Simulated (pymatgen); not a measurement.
# X-ray and neutron powder patterns of Cs₃Bi

Cs₃Bi in the cubic space group Fm3̄m; a = 9.393 Å (computed by DFT). Both patterns were computed from this one structure by kinematic theory, for X-rays of 0.4592 Å and neutrons of 1.494 Å (nuclear scattering alone). The axis d doesn’t depend on the wavelength, so lines of the same planes stand at the same place.

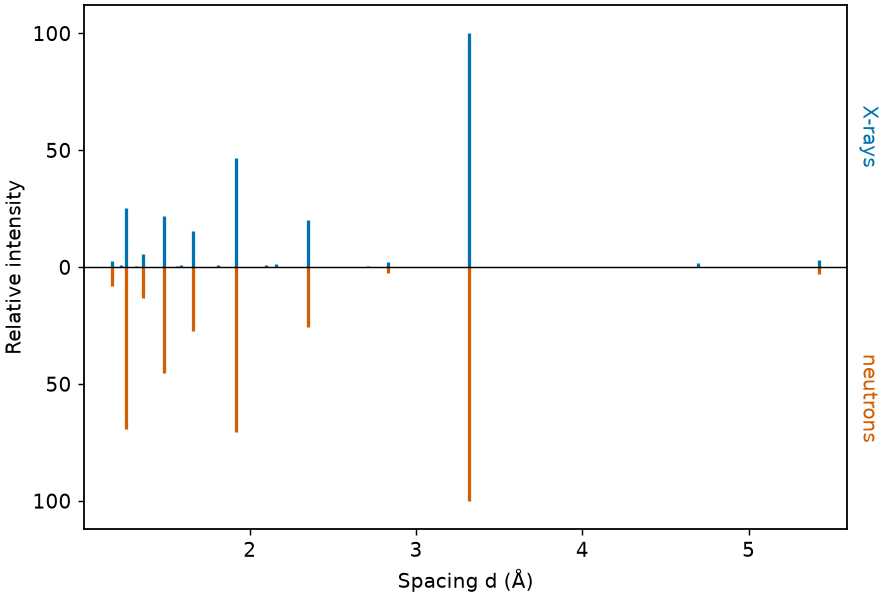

(220), at d = 3.321 Å, is the strongest line with both in the range shown. (642) goes from 26 % with X-rays to 69 % with neutrons. X-rays scatter from electrons, so Bi with 83 of them outweighs Cs with 55, and the atoms' scattering falls off towards small d. Neutrons scatter from nuclei, without such a fall-off, and with scattering lengths that have nothing to do with the number of electrons: 8.5 fm for Bi and 5.4 fm for Cs. The X-ray pattern was computed with B factors of 0.4 to 0.5 Å², the neutron pattern with the atoms at rest. Both patterns are scaled to their strongest line in the range shown, and some weak lines are left out. Whether Cs₃Bi takes this structure at room conditions isn't tested here.

Run times and hardware (pymatgen, Cs3Bi), all on 1 thread of Arm Neoverse V2, shared host:

| run | wall time |
| --- | --- |
| X-ray powder pattern | 1.5 s |
| neutron powder pattern | 1.3 s |
